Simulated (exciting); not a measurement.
Consider SnS (Herzenbergite), space group Cmcm.

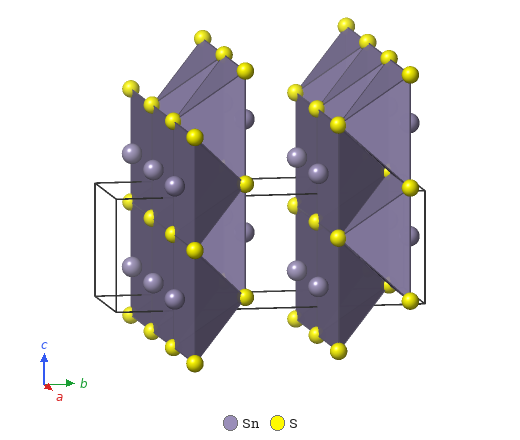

The structure (tin purple, sulfur yellow). 2×1×2 conventional cells are drawn. Some periodic images of atoms are drawn too.

```xyz
4
Lattice="2.0740 -5.7400 0.0000 2.0740 5.7400 0.0000 0.0000 0.0000 4.1770" Properties=species:S:1:pos:R:3 pbc="T T T"
Sn    2.0740    4.3624    3.1327
Sn    2.0740   -4.3624    1.0442
S     2.0740    1.7335    3.1327
S     2.0740   -1.7335    1.0442
```

Absorber: atom 1, with 1 S at 2.63 Å and 4 S at 2.96 Å (distorted square pyramidal, site symmetry m2m). Method: exciting, all-electron LAPW+lo, LDA, exchange and screened direct term (singlet BSE), 3×3×3 shifted k points, 34 conduction bands, |G+q| up to 3 bohr⁻¹ (2 in the exchange term), full RPA screening with nempty = 64, Lorentzian half width 1.38 eV.

The database entry behind the starting cell lists a temperature of 905 K, so it need not match the best structure at ambient conditions.

Question: What does the Sn L₃ spectrum look like, and is there a bound core exciton?

Bound core exciton? Undecided on this mesh: the first bright state (over 5 % of the brightest) lies at 0.10 eV from the Kohn–Sham onset and at -0.39 eV from the lowest bare transition of its own mesh. Maxima (height): 10.0 eV (0.99) and 14.4 eV (1.00).

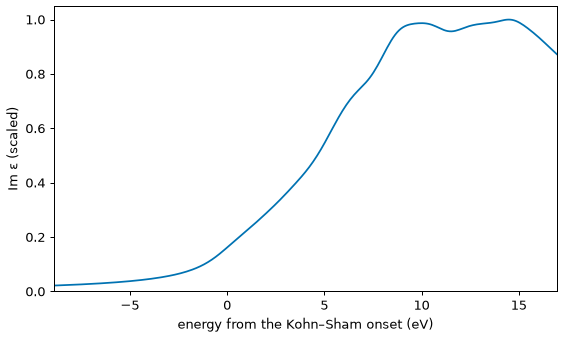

Energy from the Kohn–Sham onset, core level to the lowest empty state found on the meshes used; Im ε in relative units.

Binding energies aren't converged on 27 k points, and fine structure above the first lines is partly noise of the mesh. Exchange and the short-range direct term aren't converged in the kernel cutoff. The zero comes from the unshifted 4×4×3 ground-state mesh; it is exact only where the band minimum lies on that mesh. The conduction states carry no spin here, so the exchange coupling to the spinor core hole is only partly held. This core level is treated alone, with no coupling to its spin–orbit partner. The Kohn–Sham onset, 3852 eV, is no photon energy (tabulated edge of the element: 3929 eV): the scale needs a rigid shift. No quasiparticle correction widens the gap or stretches the bands. Vibrations and energy-dependent lifetimes are left out. The structure is a published determination, not relaxed.

Wall times in the study that this comes from, which may hold more runs than are used here (exciting, LDA, LAPW, SnS, 4 atoms), all on 2 MPI ranks of Arm Neoverse V1, shared host:

| run | k-mesh | empty bands | runs | wall time |
| --- | --- | --- | --- | --- |
| SCF | 4×4×3 | – | 2 | 42 s each |
| core-level BSE | 3×3×3 | 34 | 1 | 23 min |

Each time is that of one step. Some steps read the files of earlier runs, which need not all be listed here.

[Banner, clock and machine lines of the logs are left out without a mark of their own.]

[Logs are printed without paths, hosts, clocks, repeated set-up lines and the standing remarks that a program may print on its own settings, such as how far it seeks lower states.]

[Hosts, paths, dates, database ids (printed as entryN), source tags and the programs' standing remarks are cut or masked in the printed files.]
